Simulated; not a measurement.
# SiO2 (P3_121): H_O, q = −1, part 2 of 2

How does the lattice of SiO2 (P3_121) respond to H_O at charge −1, and which states lie at the filling edge? The model is a cell of 72 host atoms with 1 O taken out and 1 H put in.

Plane-wave PAW DFT, r2SCAN; relaxation and single points of a defect supercell at fixed charge in a uniform background.

So far: Starting point; Geometry, r2SCAN.

## Step 2: Geometry, r2SCAN (continued)

Level of this step: plane-wave PAW DFT, r2SCAN; relaxation of all atoms of a defect supercell at fixed charge in a uniform background; PAW set soft_1.

The steps of the relaxation (22 of 32):

| step | energy less that of the first step (eV) | largest force component (eV/Å) |
| --- | --- | --- |
| 1 | 0.0000 | 4.0223 |
| 2 | -2.5056 | 2.9601 |
| 4 | -4.6458 | 0.6703 |
| 5 | -4.6965 | 0.7906 |
| 7 | -4.8509 | 0.7261 |
| 8 | -4.9825 | 0.8350 |
| 10 | -4.7951 | 2.1462 |
| 11 | -5.0968 | 0.1440 |
| 13 | -5.1515 | 0.2109 |
| 14 | -5.2259 | 0.3749 |
| 16 | -5.4687 | 1.1638 |
| 17 | -5.7092 | 1.0982 |
| 19 | -5.9716 | 0.5648 |
| 20 | -5.9939 | 0.7456 |
| 22 | -6.0837 | 0.0858 |
| 23 | -6.0905 | 0.1494 |
| 25 | -6.1009 | 0.0456 |
| 26 | -6.1033 | 0.0477 |
| 28 | -6.1062 | 0.0376 |
| 29 | -6.1071 | 0.0224 |
| 31 | -6.1079 | 0.0231 |
| 32 | -6.1081 | 0.0097 |

Relaxation step 10 was tried and not accepted.

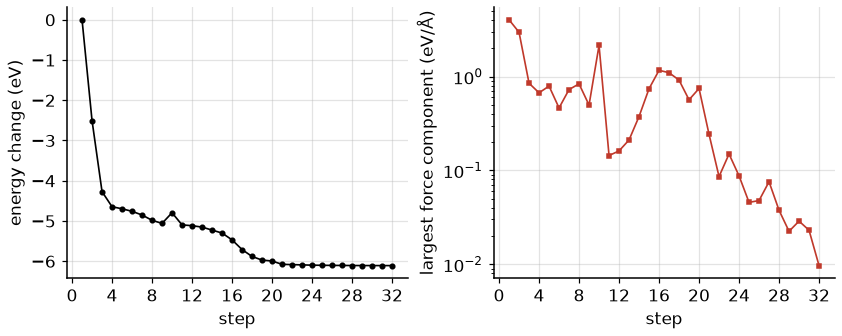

Energy and largest force along the relaxation.

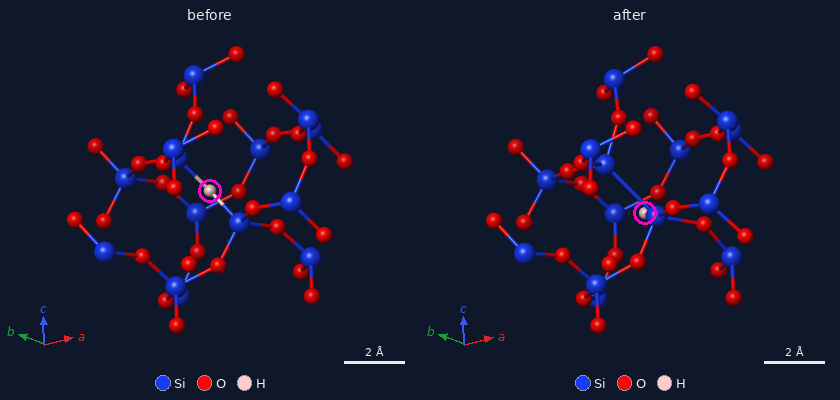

Before and after: the atoms that start within 5 Å of the centre. H14, which moves most, is ringed if it is among them. Bonds to atoms that aren't drawn are left out.

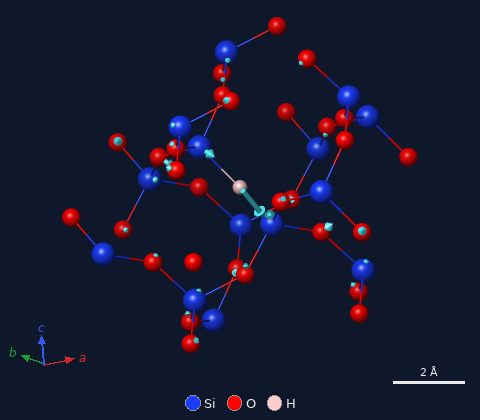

Displacements in the relaxation from the typed sites near the centre, scaled, the mean shift taken out; the longest in the cell stands for 1.42 Å. Bonds to atoms that aren't drawn are left out.

The atoms that moved most (Å, from the sites as typed, ahead of the random displacement, the mean shift of all atoms taken out):

| atom | dx | dy | dz | length |
| --- | --- | --- | --- | --- |
| H14 | 0.690 | 0.349 | -1.186 | 1.415 |
| O34 | 0.240 | -0.273 | -0.156 | 0.396 |
| Si30 | 0.181 | -0.340 | -0.085 | 0.395 |
| Si10 | 0.037 | 0.361 | 0.104 | 0.377 |
| O9 | 0.179 | -0.191 | 0.222 | 0.344 |
| O32 | -0.041 | -0.221 | 0.136 | 0.262 |
| O26 | 0.007 | 0.178 | -0.182 | 0.254 |
| O33 | -0.139 | 0.124 | 0.039 | 0.190 |

The largest force component ends at 0.0097 eV/Å, within the tolerance of 0.02 eV/Å. The energy fell by 6.11 eV, counted from the randomly displaced start.

Neighbours of H14 at the end:

| atom | distance (Å) |
| --- | --- |
| Si10 | 1.524 |
| O9 | 2.245 |
| O4 | 2.422 |
| O26 | 2.430 |
| O58 | 2.602 |
| Si56 | 2.677 |
| Si30 | 2.689 |
| O34 | 3.018 |
| O27 | 3.042 |

Among the bonds that opened: H14–Si30 1.62 to 2.69 Å.

Among the atoms that came to bonding distance: Si30–Si10 2.46 Å (from 3.06).

## Step 3: Single point on the relaxed structure

Defect states can disperse in a cell of this size, so the energy is taken again at a 2×2×2 shifted mesh, on the relaxed structure. This run also reports how far each state near the gap is spread.

The sampling is now a 2×2×2 shifted mesh.

Contents of qm1.point/input.yaml:

```yaml
crystal:
  checkpoint: "../qm1.relax.run"
  host: checkpoint
total_charge: -1
basis:
  ecutwfc: 500
  xc_grid: 2
hamiltonian:
  xc: r2scan
  pseudopotentials: { kind: paw, paw: { folder: soft_1 } }
kpoints:
  mp_grid: { grid: [2, 2, 2], shift: [0.5, 0.5, 0.5] }
scf:
  occupations: { method: fermi_dirac, width: 0.01 }
  max_iter: 60
output:
  forces: true
  eigenvalues: true
  charged_corrections:
    epsilon: [2.49, 2.49, 2.52]
    static_epsilon: [4.64, 4.64, 4.86]
    defect_position: [0.293394, 0.427913, 0.558959]
  eigenstates: { localisation: true }
  populations: true
  band_densities: [{ bands: [v1, v1] }, { bands: [c1, c1] }]
  write_density: true
  write_potential: true
  volumetric_format: npy
checkpoint:
  read: "../qm1.relax.run"
  write: "../qm1.point.run"
  compress: false
  write_wavefunctions: false
  write_every: 100000
```

Command:

```
$ dft run input.yaml --threads 8 --pin off --max-ram 22609MiB --backend cpu --events-out ev --progress --plain --runs-dir out
```

Numbers of over 12 decimals in the logs are rounded to 6 here.

Output:

```text
[...]
crystal.checkpoint: the structure is that of <dir>, a `relax` run, at its step 32: its result, under r2scan at a charge of -1 e; 72 atoms read, 0 with a starting moment; crystal.structure_sha256 for this input is
[...]
Crystal: 72 atoms, lattice volume = 908.797 Å³
Basis set: ecut = 500 eV, 23025 PW (Γ), exchange–correlation on 144×144×160 points (8 copies of the dense FFT grid, shifted against one another)
Bands: 262, of which v1, the nominal top of the filled ones, is band 190 counted from 1 (189 counted from 0)
Symmetry: 1 space group operations
[...]
k-points: 4 of 8 (time reversal used)
[...]
Stability of the state it starts from, as read at its close in the unpolarized treatment: not read negative (Ritz values of 1 − χ₀K, real part plus size of imaginary part, from 0.95 to 1.1, by its mixing steps under no symmetry)
[...]
SCF iter   4: F=-42159.162661 eV  HF=-42159.162661 eV  |F-HF|=9.71e-9  |Δ(HF+E_count)|=   4.79e-8  Δρ=2.11e-6  dr2=3.38e-8  dr2_τ=1.88e-9  ethr=2.63e-11  ⟨swp⟩=14.2  Hψ=8727  notcnv=0
SCF 1 converged in 4 iterations: F = -42159.162661 eV  dr2 = 3.38e-8
[...]
SCF converged after 4 iterations
Free energy (F): -42159.162661 eV
[...]
Internal energy: -42159.162661 eV  (E = F + TS)
E sigma→0 (E₀):  -42159.162661 eV
Fermi energy:    6.935226 eV
[...]
--- Forces (eV/Å), atoms counted from 1 ---
  atom   1  Si    -0.00088597     0.00016878    -0.00329590
  atom   2  Si    -0.00270999    -0.00626714    -0.00175742
  [... 1 atom left out ...]
  atom   4  O      0.00084156     0.00001121    -0.00339812
  [... 4 atoms left out ...]
  atom   9  O     -0.00601626     0.00725477     0.00159614
  atom  10  Si     0.00045688    -0.00321540    -0.00359609
  [... 3 atoms left out ...]
  atom  14  H      0.00180837    -0.00971891    -0.00026881
  atom  15  O     -0.00135823     0.00575132     0.00027569
  atom  16  O      0.00069055    -0.00559730     0.00459628
  [... 13 atoms left out ...]
  atom  30  Si     0.00182925     0.00385868     0.00520183
  [... 3 atoms left out ...]
  atom  34  O     -0.00296289     0.00103870    -0.00327508
  atom  35  O      0.00778625     0.00321836     0.00161219
  [... 9 atoms left out ...]
  atom  45  O     -0.00044348     0.00130114     0.00101898
  [... 27 atoms left out ...]
  max |Σ_I F_I| component: 1.76e-3 eV/Å
[...]
F Makov-Payne    = n/a  (the rows are of the electrons' constant alone; dft place-levels tells what screens the charge)
[...]
--- Band table (eV) ---
[...]
[... further k-points left out ...]
--- Löwdin populations: 72 sites ---
  site symbol       q [e]
     0     Si      2.2058
     1     Si      2.2191
  [... 1 atom left out ...]
     3      O      6.7938
  [... 4 atoms left out ...]
     8      O      6.8074
     9     Si      2.8015
  [... 3 atoms left out ...]
    13      H      1.2353
    14      O      6.7899
    15      O      6.8018
  [... 13 atoms left out ...]
    29     Si      2.7197
  [... 3 atoms left out ...]
    33      O      6.7907
    34      O      6.7903
  [... 9 atoms left out ...]
    44      O      6.7949
  [... 27 atoms left out ...]
  spilling = 0.013704 (of n_electrons = 380.000000)
--- Band densities, each state counted as filled ---
  window                                       electrons  max residual (eV)  cut levels
  bands: [v1, v1]                               2.000000             3.5e-9           0
  bands: [c1, c1]                               2.000000             2.3e-4           0
```

The job ended after 65 s (8 threads of Arm Neoverse V2, shared host; peak memory 5.4 GiB; 8 min of CPU time).

The column dr2 measures how far the density is from self-consistency, as an energy; F and HF (Harris–Foulkes) agree once it is small.

Under r2SCAN at a 2×2×2 shifted mesh the largest force component on this structure is 0.01 eV/Å.

From eigenstates.tsv, first k-point; energies on the run's zero. The participation number counts the atoms that a state is spread over, of 72; bands count from 0.

| spin | band | energy (eV) | occupation | participation | largest share on | share |
| --- | --- | --- | --- | --- | --- | --- |
| both | 184 | 1.859 | 2.00 | 33.5 | O33 | 0.09 |
| both | 185 | 1.954 | 2.00 | 11.7 | O34 | 0.21 |
| both | 186 | 2.227 | 2.00 | 9.1 | O16 | 0.26 |
| both | 187 | 2.272 | 2.00 | 5.2 | O16 | 0.37 |
| both | 188 | 2.577 | 2.00 | 5.9 | O9 | 0.32 |
| both | 189 | 4.934 | 2.00 | 5.5 | H14 | 0.31 |
| both | 190 | 9.223 | 0.00 | 41.4 | Si30 | 0.07 |
| both | 191 | 9.541 | 0.00 | 19.6 | Si10 | 0.15 |
| both | 192 | 10.011 | 0.00 | 49.8 | Si30 | 0.05 |
| both | 193 | 10.146 | 0.00 | 54.6 | O5 | 0.04 |
| both | 194 | 10.365 | 0.00 | 49.9 | O59 | 0.05 |

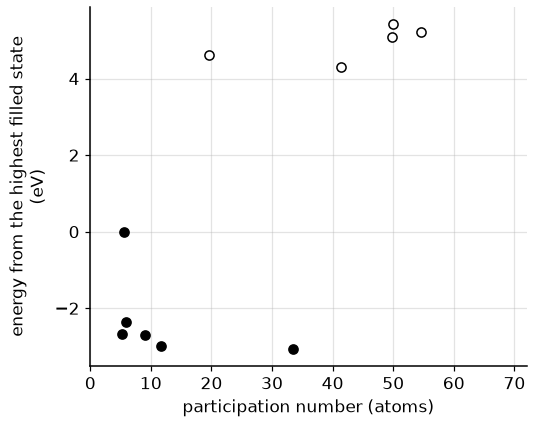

States next to the filling edge at the first k-point: energy against spread. Filled marks are occupied, open marks empty.

Under r2SCAN at the first k-point of a 2×2×2 shifted mesh, the highest filled state is spread over 5 of 72 atoms, and the lowest empty one, 4.29 eV above it, is spread over 41 of 72 atoms.

Löwdin populations of the atoms near the centre, and their excess over far atoms of the same element, which can also hold differences between inequivalent host sites (the log counts sites from 0):

| atom | distance from the centre (Å) | electrons | excess |
| --- | --- | --- | --- |
| Si10 | 1.28 | 2.801 | 0.596 |
| Si30 | 1.35 | 2.720 | 0.514 |
| H14 | 1.41 | 1.235 | - |
| O34 | 2.24 | 6.791 | -0.006 |
| O4 | 2.47 | 6.794 | -0.003 |
| O35 | 2.53 | 6.790 | -0.006 |
| O16 | 2.54 | 6.802 | 0.006 |
| O9 | 2.75 | 6.807 | 0.011 |

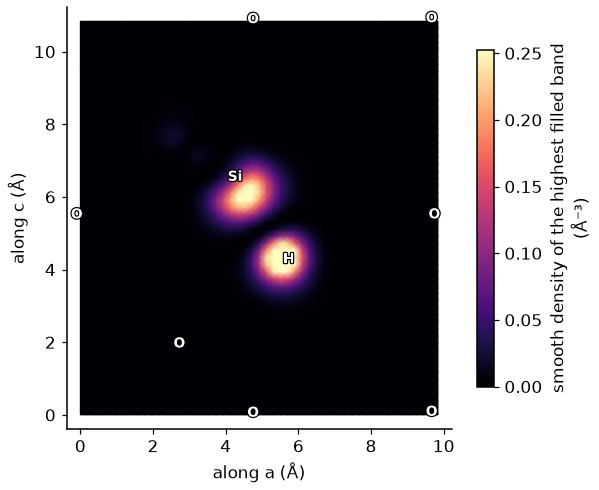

Smooth density of the highest filled band in the ac plane at fractional y = 0.428, through the centre, with atoms of O and H and Si within 0.45 Å of it.

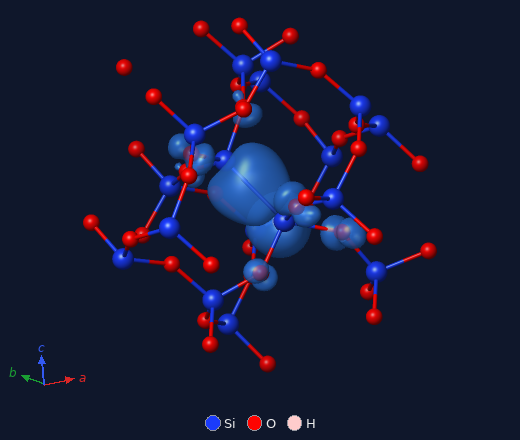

Surface of smooth density of the highest filled band = 0.037 Å⁻³, which holds about 70 % of the integral of its size. Atoms within 5.5 Å of the centre are drawn. Bonds to atoms that aren't drawn are left out. H lies hidden behind other atoms in this view.

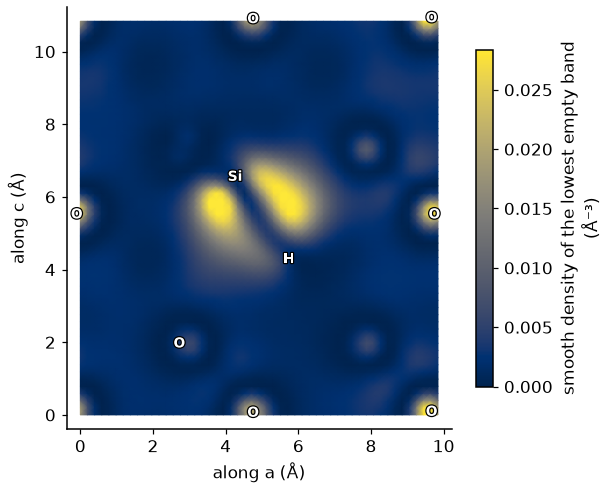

Smooth density of the lowest empty band in the ac plane at fractional y = 0.428, through the centre, with atoms of O and H and Si within 0.45 Å of it.

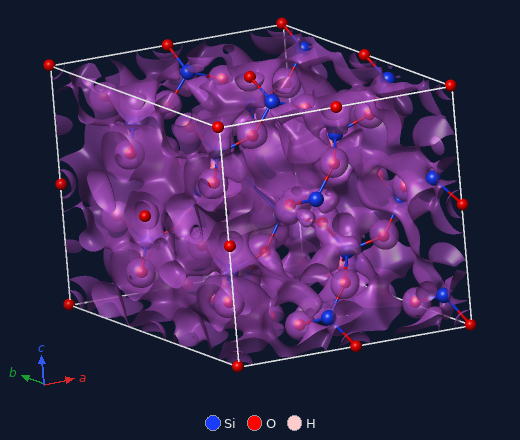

Surface of smooth density of the lowest empty band = 0.002 Å⁻³, which holds about 70 % of the integral of its size. Bonds to atoms that aren't drawn are left out. H lies hidden behind other atoms in this view.

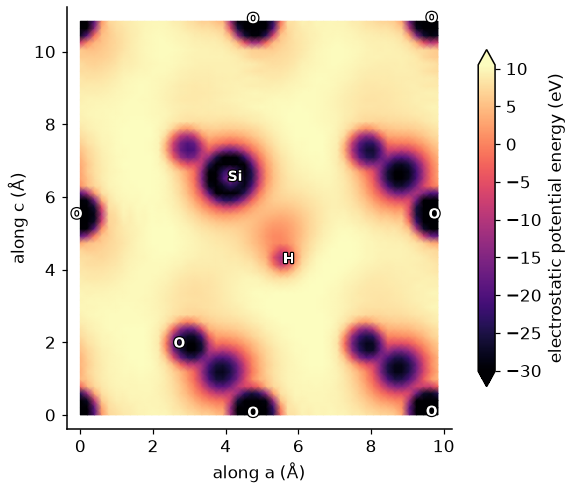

Electrostatic potential energy in the ac plane at fractional y = 0.428, through the centre, with atoms of O and H and Si within 0.45 Å of it. With pseudopotentials it is smooth inside the atoms' cores, unlike the true potential.

From the caveats of place-levels on the r2SCAN run of this state at a 2×2×2 shifted mesh, each cut to its opening words:

- charge −1: its displacements don't fall off away from the defect: farther atoms stand 0.082 Å off the host's places

## Step 4: Results

```yaml
charge: −1
total_moment: none, the run has no spin polarisation
energy_gained_in_the_first_finished_relaxation_of_this_state_as_set_up: 6.11 eV, from the randomly displaced start
largest_displacement_from_the_ideal_sites: 1.42 Å
neighbours_of_h14: Si 1.52, O 2.24, O 2.42, O 2.43, O 2.60, Si 2.68, Si 2.69 Å
correction_by_place_levels_image_charge_and_alignment_r2scan: 0.44 eV
move_of_h14_off_its_site: 1.42 Å
highest_filled_state_at_the_first_k_point: spread over 5 of 72 atoms
lowest_empty_state_at_the_first_k_point: 4.29 eV above it, spread over 41 of 72 atoms
```

At charge −1 the cell relaxes by 6.11 eV from its start (a figure that depends in part on that start) in its first finished relaxation; after the last one (r2SCAN) atoms stand up to 1.42 Å from the ideal sites; at the first k-point the highest filled state is spread over 5 of 72 atoms and the lowest empty one lies 4.29 eV above it. place-levels (r2SCAN) holds charge −1 at 0 μB, and puts (0/−1) at 4.52 eV above the valence top, with a gap of 6.60 eV. The energy fell by 6.108 eV from the randomly displaced start; against the sites as typed, H14 ends farthest off, by 1.42 Å, once the mean shift is taken out. H14 ends 1.41 Å from where it was put, so the defect's name tells the start alone. Against a neutral run at the same places, place-levels reads the difference in charge as narrow (1.03 Å where it is widest against the cell, wide from 1.48 Å); the carrier so read can be that of either run. What this leaves open: r2SCAN makes the gap too small and tends to spread out bound carriers.

[Logs are printed without paths, hosts, clocks, repeated set-up lines and the standing remarks that a program may print on its own settings, such as how far it seeks lower states.]

[Hosts, paths, dates, database ids (printed as entryN), source tags and the programs' standing remarks are cut or masked in the printed files.]

[A defect's name tells the site on which it was built; relaxed atoms can leave that site.]

[For some hosts the program warned that the k-mesh of the response run may be too coarse for force constants and the static dielectric constant; such warnings are not shown here.]
